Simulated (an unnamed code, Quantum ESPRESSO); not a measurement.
# KBr (Pm-3m): converging a phonon run, part 3 of 5

Wanted: convergence of the phonon frequencies of KBr (Pm-3m).

Quantum ESPRESSO 7.5; DFT LDA, scalar-relativistic, plane waves, PseudoDojo norm-conserving pseudopotentials.

So far. Step 6 (Modes with the sum rule): The rule moves no optical mode by more than 0.1 cm⁻¹. Step 7 (Modes along a direction of q (1 0 0)): The field moves one mode, from 106 to 163 cm⁻¹; the others stay. The relaxed cell has a = 3.827 Å (conventional setting).

### 11. Linear response at Γ, cutoff 36 Ry

It starts from a fresh copy of the ground state of step 10.

ph.in

```
phonons
 &inputph
    prefix='x',
    outdir='./tmp',
    fildyn='s.dyn',
    tr2_ph=1.0d-18,
    epsil=.true.,
 /
0.000000000 0.000000000 0.000000000
```

Command:

```console
> OMP_NUM_THREADS=1 mpirun -n 4 ph.x -nk 4 -in ph.in > ph.out
```

Output:

```text
[banners, grids, parts of the stress and lines that vanish by symmetry left out]
[banner, memory and clock lines left out]
Program PHONON v.7.5

[...]
Exchange-correlation= PW
                           (   1   4   0   0   0   0   0)
[...]
kinetic-energy cut-off    =      36.0000  Ry
     charge density cut-off    =     144.0000  Ry
     convergence threshold     =      1.0E-18
[...]
Exchange-correlation= PW
                           (   1   4   0   0   0   0   0)
[...]
q = (   0.0000000   0.0000000   0.0000000 )
     49 Sym.Ops. (with q -> -q+G )
     G cutoff =  190.8057  (  11067 G-vectors)     FFT grid: ( 27, 27, 27)
     number of k points=    20
[...]
Mode symmetry, O_h (m-3m)  point group:
[...]
Dielectric constant
[...]
End of electric fields calculation
          Dielectric constant in cartesian axis
          (       3.136680380       0.000000000       0.000000000 )
[...]
Ey  (        0.00000        1.18027        0.00000 )
      Ez  (        0.00000        0.00000        1.18027 )
           atom    2  Br    Mean Z*:       -1.19977
      Ex  (       -1.19977        0.00000        0.00000 )
      Ey  (        0.00000       -1.19977        0.00000 )
      Ez  (        0.00000        0.00000       -1.19977 )
          Effective charges Sum: Mean:       -0.01950
[...]
Effective charges (d Force / dE) in cartesian axis with asr applied:
           atom    1  K     Mean Z*:        1.19002
[...]
atom    2  Br    Mean Z*:       -1.19002
[...]
q = (    0.000000000   0.000000000   0.000000000 )
[...]
freq (    1) =      -0.053524 [THz] =      -1.785363 [cm-1]
     freq (    2) =      -0.053524 [THz] =      -1.785363 [cm-1]
     freq (    3) =      -0.053524 [THz] =      -1.785363 [cm-1]
     freq (    4) =       3.195892 [THz] =     106.603476 [cm-1]
     freq (    5) =       3.195892 [THz] =     106.603476 [cm-1]
     freq (    6) =       3.195892 [THz] =     106.603476 [cm-1]
[...]
Mode symmetry, O_h (m-3m)  point group:
     freq (   1-   3) =         -1.8  [cm-1]   --> T_1u G_15  G_4- I
     freq (   4-   6) =        106.6  [cm-1]   --> T_1u G_15  G_4- I
```

### 12. Self-consistent run for the response, cutoff 47 Ry

scf.in

```
 &control
    calculation='scf',
    prefix='x',
    outdir='./tmp',
    pseudo_dir='./pseudo',
    tprnfor=.true.,
    tstress=.true.,
 /
 &system
    ibrav=1,
    celldm(1)=7.23259792,
    nat=2,
    ntyp=2,
    ecutwfc=47.0,
    occupations='fixed',
    nbnd=10,
 /
 &electrons
    conv_thr=1.0d-12,
    mixing_beta=0.7,
    electron_maxstep=100,
 /
ATOMIC_SPECIES
 K      39.0983  K.upf
 Br     79.9040  Br.upf
ATOMIC_POSITIONS crystal
 K      0.000000000   0.000000000   0.000000000
 Br     0.500000000   0.500000000   0.500000000
K_POINTS automatic
 6 6 6 0 0 0
```

Command:

```console
> OMP_NUM_THREADS=1 mpirun -n 4 pw.x -nk 4 -in scf.in > scf.out
```

Output:

```text
[banners, grids, parts of the stress and lines that vanish by symmetry left out]
[banner, memory and clock lines left out]
Program PWSCF v.7.5

[...]
kinetic-energy cutoff     =      47.0000  Ry
     charge density cutoff     =     188.0000  Ry
     scf convergence threshold =      1.0E-12
[...]
Exchange-correlation= SLA  PW   NOGX NOGC
                           (   1   4   0   0   0   0   0)
[...]
48 Sym. Ops., with inversion, found
[...]
number of k points=    20
[...]
End of self-consistent calculation
[...]
highest occupied, lowest unoccupied level (ev):     3.5209    7.5569
!    total energy              =     -91.65510734 Ry
[...]
convergence has been achieved in  10 iterations
[...]
atom    1 type  1   force =     0.00000000    0.00000000    0.00000000
     atom    2 type  2   force =     0.00000000    0.00000000    0.00000000
     Total force =     0.000000     Total SCF correction =     0.000000
[...]
total   stress  (Ry/bohr**3)                   (kbar)     P=      -15.82
[...]
XML data file, charge density, pseudopotentials, collected wavefunctions
```

### 13. Zone-centre response, cutoff 47 Ry

It starts from a fresh copy of the ground state of step 12.

ph.in is that of step 11.

Command:

```console
> OMP_NUM_THREADS=1 mpirun -n 4 ph.x -nk 4 -in ph.in > ph.out
```

Output:

```text
[banners, grids, parts of the stress and lines that vanish by symmetry left out]
[banner, memory and clock lines left out]
Program PHONON v.7.5

[...]
Exchange-correlation= PW
                           (   1   4   0   0   0   0   0)
[...]
kinetic-energy cut-off    =      47.0000  Ry
     charge density cut-off    =     188.0000  Ry
     convergence threshold     =      1.0E-18
[...]
Exchange-correlation= PW
                           (   1   4   0   0   0   0   0)
[...]
q = (   0.0000000   0.0000000   0.0000000 )
     49 Sym.Ops. (with q -> -q+G )
     G cutoff =  249.1075  (  16519 G-vectors)     FFT grid: ( 32, 32, 32)
     number of k points=    20
[...]
Mode symmetry, O_h (m-3m)  point group:
[...]
Dielectric constant
[...]
End of electric fields calculation
          Dielectric constant in cartesian axis
          (       3.150077017       0.000000000       0.000000000 )
[...]
Ey  (        0.00000        1.18634        0.00000 )
      Ez  (        0.00000        0.00000        1.18634 )
           atom    2  Br    Mean Z*:       -1.20276
      Ex  (       -1.20276        0.00000        0.00000 )
      Ey  (        0.00000       -1.20276        0.00000 )
      Ez  (        0.00000        0.00000       -1.20276 )
          Effective charges Sum: Mean:       -0.01642
[...]
Effective charges (d Force / dE) in cartesian axis with asr applied:
           atom    1  K     Mean Z*:        1.19455
[...]
atom    2  Br    Mean Z*:       -1.19455
[...]
q = (    0.000000000   0.000000000   0.000000000 )
[...]
freq (    1) =      -0.025875 [THz] =      -0.863106 [cm-1]
     freq (    2) =      -0.025875 [THz] =      -0.863106 [cm-1]
     freq (    3) =      -0.025875 [THz] =      -0.863106 [cm-1]
     freq (    4) =       3.190509 [THz] =     106.423940 [cm-1]
     freq (    5) =       3.190509 [THz] =     106.423940 [cm-1]
     freq (    6) =       3.190509 [THz] =     106.423940 [cm-1]
[...]
Mode symmetry, O_h (m-3m)  point group:
     freq (   1-   3) =         -0.9  [cm-1]   --> T_1u G_15  G_4- I
     freq (   4-   6) =        106.4  [cm-1]   --> T_1u G_15  G_4- I
```

### 14. Self-consistent run for the response, cutoff 58 Ry

scf.in, as its differences from that of step 12:

```diff
@@ -13,3 +13,3 @@
     ntyp=2,
-    ecutwfc=47.0,
+    ecutwfc=58.0,
     occupations='fixed',
```

Command:

```console
> OMP_NUM_THREADS=1 mpirun -n 4 pw.x -nk 4 -in scf.in > scf.out
```

Output:

```text
[banners, grids, parts of the stress and lines that vanish by symmetry left out]
[banner, memory and clock lines left out]
Program PWSCF v.7.5

[...]
kinetic-energy cutoff     =      58.0000  Ry
     charge density cutoff     =     232.0000  Ry
     scf convergence threshold =      1.0E-12
[...]
Exchange-correlation= SLA  PW   NOGX NOGC
                           (   1   4   0   0   0   0   0)
[...]
48 Sym. Ops., with inversion, found
[...]
number of k points=    20
[...]
c_bands:  1 eigenvalues not converged
[...]
End of self-consistent calculation
[...]
highest occupied, lowest unoccupied level (ev):     3.5195    7.5531
!    total energy              =     -91.66158428 Ry
[...]
convergence has been achieved in  10 iterations
[...]
atom    1 type  1   force =     0.00000000    0.00000000    0.00000000
     atom    2 type  2   force =     0.00000000    0.00000000    0.00000000
     Total force =     0.000000     Total SCF correction =     0.000000
[...]
total   stress  (Ry/bohr**3)                   (kbar)     P=       -2.60
[...]
XML data file, charge density, pseudopotentials, collected wavefunctions
```

### 15. Linear response at Γ, cutoff 58 Ry

It starts from a fresh copy of the ground state of step 14.

ph.in is that of step 13.

Command:

```console
> OMP_NUM_THREADS=1 mpirun -n 4 ph.x -nk 4 -in ph.in > ph.out
```

Output:

```text
[banners, grids, parts of the stress and lines that vanish by symmetry left out]
[banner, memory and clock lines left out]
Program PHONON v.7.5

[...]
Exchange-correlation= PW
                           (   1   4   0   0   0   0   0)
[...]
kinetic-energy cut-off    =      58.0000  Ry
     charge density cut-off    =     232.0000  Ry
     convergence threshold     =      1.0E-18
[...]
Exchange-correlation= PW
                           (   1   4   0   0   0   0   0)
[...]
q = (   0.0000000   0.0000000   0.0000000 )
     49 Sym.Ops. (with q -> -q+G )
     G cutoff =  307.4092  (  22647 G-vectors)     FFT grid: ( 36, 36, 36)
     number of k points=    20
[...]
Mode symmetry, O_h (m-3m)  point group:
[...]
Dielectric constant
[...]
End of electric fields calculation
          Dielectric constant in cartesian axis
          (       3.152362609       0.000000000       0.000000000 )
[...]
Ey  (        0.00000        1.19267        0.00000 )
      Ez  (        0.00000        0.00000        1.19267 )
           atom    2  Br    Mean Z*:       -1.20377
      Ex  (       -1.20377        0.00000        0.00000 )
      Ey  (        0.00000       -1.20377        0.00000 )
      Ez  (        0.00000        0.00000       -1.20377 )
          Effective charges Sum: Mean:       -0.01110
[...]
Effective charges (d Force / dE) in cartesian axis with asr applied:
           atom    1  K     Mean Z*:        1.19822
[...]
atom    2  Br    Mean Z*:       -1.19822
[...]
q = (    0.000000000   0.000000000   0.000000000 )
[...]
freq (    1) =      -0.022939 [THz] =      -0.765150 [cm-1]
     freq (    2) =      -0.022939 [THz] =      -0.765150 [cm-1]
     freq (    3) =      -0.022939 [THz] =      -0.765150 [cm-1]
     freq (    4) =       3.180409 [THz] =     106.087025 [cm-1]
     freq (    5) =       3.180409 [THz] =     106.087025 [cm-1]
     freq (    6) =       3.180409 [THz] =     106.087025 [cm-1]
[...]
Mode symmetry, O_h (m-3m)  point group:
     freq (   1-   3) =         -0.8  [cm-1]   --> T_1u G_15  G_4- I
     freq (   4-   6) =        106.1  [cm-1]   --> T_1u G_15  G_4- I
```

Hardware: 4 MPI ranks.

The highest optical mode without the LO-TO term lies at 106.1 cm⁻¹, -0.3 from the run before.

### 16. Linear response at Γ, cutoff 72 Ry

It starts from a fresh copy of the ground state of step 4.

ph.in is that of step 15.

Output:

```text
[banners, grids, parts of the stress and lines that vanish by symmetry left out]
[banner, memory and clock lines left out]
Program PHONON v.7.5

[...]
Exchange-correlation= PW
                           (   1   4   0   0   0   0   0)
[...]
kinetic-energy cut-off    =      72.0000  Ry
     charge density cut-off    =     288.0000  Ry
     convergence threshold     =      1.0E-18
[...]
Exchange-correlation= PW
                           (   1   4   0   0   0   0   0)
[...]
q = (   0.0000000   0.0000000   0.0000000 )
     49 Sym.Ops. (with q -> -q+G )
     G cutoff =  381.6114  (  31343 G-vectors)     FFT grid: ( 40, 40, 40)
     number of k points=    20
[...]
Mode symmetry, O_h (m-3m)  point group:
[...]
Dielectric constant
[...]
End of electric fields calculation
          Dielectric constant in cartesian axis
          (       3.152470136       0.000000000       0.000000000 )
[...]
Ey  (        0.00000        1.19415        0.00000 )
      Ez  (        0.00000        0.00000        1.19415 )
           atom    2  Br    Mean Z*:       -1.20386
      Ex  (       -1.20386        0.00000        0.00000 )
      Ey  (        0.00000       -1.20386        0.00000 )
      Ez  (        0.00000        0.00000       -1.20386 )
          Effective charges Sum: Mean:       -0.00971
[...]
Effective charges (d Force / dE) in cartesian axis with asr applied:
           atom    1  K     Mean Z*:        1.19900
[...]
atom    2  Br    Mean Z*:       -1.19900
[...]
q = (    0.000000000   0.000000000   0.000000000 )
[...]
freq (    1) =      -0.023714 [THz] =      -0.791003 [cm-1]
     freq (    2) =      -0.023714 [THz] =      -0.791003 [cm-1]
     freq (    3) =      -0.023714 [THz] =      -0.791003 [cm-1]
     freq (    4) =       3.180880 [THz] =     106.102724 [cm-1]
     freq (    5) =       3.180880 [THz] =     106.102724 [cm-1]
     freq (    6) =       3.180880 [THz] =     106.102724 [cm-1]
[...]
Mode symmetry, O_h (m-3m)  point group:
     freq (   1-   3) =         -0.8  [cm-1]   --> T_1u G_15  G_4- I
     freq (   4-   6) =        106.1  [cm-1]   --> T_1u G_15  G_4- I
```

The highest optical mode without the LO-TO term lies at 106.1 cm⁻¹, +0.0 from the run before.

### 17. Self-consistent run for the response, cutoff 90 Ry

scf.in, as its differences from that of step 14:

```diff
@@ -13,3 +13,3 @@
     ntyp=2,
-    ecutwfc=58.0,
+    ecutwfc=90.0,
     occupations='fixed',
```

Command:

```console
> OMP_NUM_THREADS=1 mpirun -n 4 pw.x -nk 4 -in scf.in > scf.out
```

Output:

```text
[banners, grids, parts of the stress and lines that vanish by symmetry left out]
[banner, memory and clock lines left out]
Program PWSCF v.7.5

[...]
kinetic-energy cutoff     =      90.0000  Ry
     charge density cutoff     =     360.0000  Ry
     scf convergence threshold =      1.0E-12
[...]
Exchange-correlation= SLA  PW   NOGX NOGC
                           (   1   4   0   0   0   0   0)
[...]
48 Sym. Ops., with inversion, found
[...]
number of k points=    20
[...]
End of self-consistent calculation
[...]
highest occupied, lowest unoccupied level (ev):     3.5193    7.5528
!    total energy              =     -91.66231406 Ry
[...]
convergence has been achieved in  10 iterations
[...]
atom    1 type  1   force =     0.00000000    0.00000000    0.00000000
     atom    2 type  2   force =     0.00000000    0.00000000    0.00000000
     Total force =     0.000000     Total SCF correction =     0.000000
[...]
total   stress  (Ry/bohr**3)                   (kbar)     P=       -0.01
[...]
XML data file, charge density, pseudopotentials, collected wavefunctions
```

Hardware: 4 MPI ranks.

### 18. Zone-centre response, cutoff 90 Ry

It starts from a fresh copy of the ground state of step 17.

ph.in is that of step 16.

Command:

```console
> OMP_NUM_THREADS=1 mpirun -n 4 ph.x -nk 4 -in ph.in > ph.out
```

Output:

```text
[banners, grids, parts of the stress and lines that vanish by symmetry left out]
[banner, memory and clock lines left out]
Program PHONON v.7.5

[...]
Exchange-correlation= PW
                           (   1   4   0   0   0   0   0)
[...]
kinetic-energy cut-off    =      90.0000  Ry
     charge density cut-off    =     360.0000  Ry
     convergence threshold     =      1.0E-18
[...]
Exchange-correlation= PW
                           (   1   4   0   0   0   0   0)
[...]
q = (   0.0000000   0.0000000   0.0000000 )
     49 Sym.Ops. (with q -> -q+G )
     G cutoff =  477.0143  (  43723 G-vectors)     FFT grid: ( 45, 45, 45)
     number of k points=    20
[...]
Mode symmetry, O_h (m-3m)  point group:
[...]
Dielectric constant
[...]
End of electric fields calculation
          Dielectric constant in cartesian axis
          (       3.152476453       0.000000000       0.000000000 )
[...]
Ey  (        0.00000        1.19417        0.00000 )
      Ez  (        0.00000        0.00000        1.19417 )
           atom    2  Br    Mean Z*:       -1.20386
      Ex  (       -1.20386        0.00000        0.00000 )
      Ey  (        0.00000       -1.20386        0.00000 )
      Ez  (        0.00000        0.00000       -1.20386 )
          Effective charges Sum: Mean:       -0.00968
[...]
Effective charges (d Force / dE) in cartesian axis with asr applied:
           atom    1  K     Mean Z*:        1.19902
[...]
atom    2  Br    Mean Z*:       -1.19902
[...]
q = (    0.000000000   0.000000000   0.000000000 )
[...]
freq (    1) =      -0.022315 [THz] =      -0.744343 [cm-1]
     freq (    2) =      -0.022315 [THz] =      -0.744343 [cm-1]
     freq (    3) =      -0.022315 [THz] =      -0.744343 [cm-1]
     freq (    4) =       3.180903 [THz] =     106.103517 [cm-1]
     freq (    5) =       3.180903 [THz] =     106.103517 [cm-1]
     freq (    6) =       3.180903 [THz] =     106.103517 [cm-1]
[...]
Mode symmetry, O_h (m-3m)  point group:
     freq (   1-   3) =         -0.7  [cm-1]   --> T_1u G_15  G_4- I
     freq (   4-   6) =        106.1  [cm-1]   --> T_1u G_15  G_4- I
```

The highest optical mode without the LO-TO term lies at 106.1 cm⁻¹, +0.0 from the run before.

### 19. The series together: ecutwfc

No sum rule. Series, by row:

```
ecutwfc (Ry)  mode 1 (cm⁻¹)  mode 2 (cm⁻¹)  mode 3 (cm⁻¹)  mode 4 (cm⁻¹)  mode 5 (cm⁻¹)  mode 6 (cm⁻¹)  mean ε∞  pressure (GPa)
          25           4.11           4.11           4.11          112.6          112.6          112.6    3.086          -19.65
          36          -1.79          -1.79          -1.79          106.6          106.6          106.6    3.137           -6.02
          47          -0.86          -0.86          -0.86          106.4          106.4          106.4     3.15           -1.58
          58          -0.77          -0.77          -0.77          106.1          106.1          106.1    3.152           -0.26
          72          -0.79          -0.79          -0.79          106.1          106.1          106.1    3.152           -0.01
          90          -0.74          -0.74          -0.74          106.1          106.1          106.1    3.152               0
```

Shifts of the modes along the series. Table of frequency less that of the tightest run, optical mode 1 by ecutwfc:

```csv
ecutwfc (Ry),"frequency less that of the tightest run, optical mode 1 (cm⁻¹)"
25.0,6.51
36.0,0.5
47.0,0.32
58.0,-0.01
72.0,0
90.0,0
```

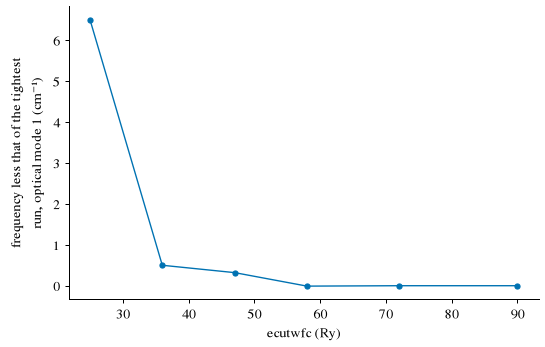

Frequency less that of the tightest run, optical mode 1 against ecutwfc.

The optical modes lie up to 6.5 cm⁻¹ from the reference run of the series, and 0.00 cm⁻¹ in the run next to it. These are the frequencies of ph.x before the sum rule.

### 20. Zone-centre response, tr2_ph 1e-08

tr2_ph bounds the squared change of the induced potential; errors in the frequencies go with its root.

It starts from a fresh copy of the ground state of step 4.

ph.in, as its differences from that of step 18:

```diff
@@ -5,3 +5,3 @@
     fildyn='s.dyn',
-    tr2_ph=1.0d-18,
+    tr2_ph=1.0d-08,
     epsil=.true.,
```

Output:

```text
[banners, grids, parts of the stress and lines that vanish by symmetry left out]
[banner, memory and clock lines left out]
Program PHONON v.7.5

[...]
Exchange-correlation= PW
                           (   1   4   0   0   0   0   0)
[...]
kinetic-energy cut-off    =      72.0000  Ry
     charge density cut-off    =     288.0000  Ry
     convergence threshold     =      1.0E-08
[...]
Exchange-correlation= PW
                           (   1   4   0   0   0   0   0)
[...]
q = (   0.0000000   0.0000000   0.0000000 )
     49 Sym.Ops. (with q -> -q+G )
     G cutoff =  381.6114  (  31343 G-vectors)     FFT grid: ( 40, 40, 40)
     number of k points=    20
[...]
Mode symmetry, O_h (m-3m)  point group:
[...]
Dielectric constant
[...]
End of electric fields calculation
          Dielectric constant in cartesian axis
          (       3.156926306       0.000000000       0.000000000 )
[...]
Ey  (        0.00000        1.26067        0.00000 )
      Ez  (        0.00000        0.00000        1.26067 )
           atom    2  Br    Mean Z*:       -1.30759
      Ex  (       -1.30759        0.00000        0.00000 )
      Ey  (        0.00000       -1.30759        0.00000 )
      Ez  (        0.00000        0.00000       -1.30759 )
          Effective charges Sum: Mean:       -0.04692
[...]
Effective charges (d Force / dE) in cartesian axis with asr applied:
           atom    1  K     Mean Z*:        1.28413
[...]
atom    2  Br    Mean Z*:       -1.28413
[...]
q = (    0.000000000   0.000000000   0.000000000 )
[...]
freq (    1) =     -16.442320 [THz] =    -548.456766 [cm-1]
     freq (    2) =     -16.442320 [THz] =    -548.456766 [cm-1]
     freq (    3) =     -16.442320 [THz] =    -548.456766 [cm-1]
     freq (    4) =      -4.220539 [THz] =    -140.782018 [cm-1]
     freq (    5) =      -4.220539 [THz] =    -140.782018 [cm-1]
     freq (    6) =      -4.220539 [THz] =    -140.782018 [cm-1]
[...]
Mode symmetry, O_h (m-3m)  point group:
     freq (   1-   3) =       -548.5  [cm-1]   --> T_1u G_15  G_4- I
     freq (   4-   6) =       -140.8  [cm-1]   --> T_1u G_15  G_4- I
```

(Continued in part 4 of 5.)

[Host names and launcher messages were left out of these logs when they were recorded.]

[Logs are printed without paths, hosts, clocks, repeated set-up lines and the standing remarks that a program may print on its own settings, such as how far it seeks lower states.]

[Hosts, paths, dates, database ids (printed as entryN), source tags and the programs' standing remarks are cut or masked in the printed files.]
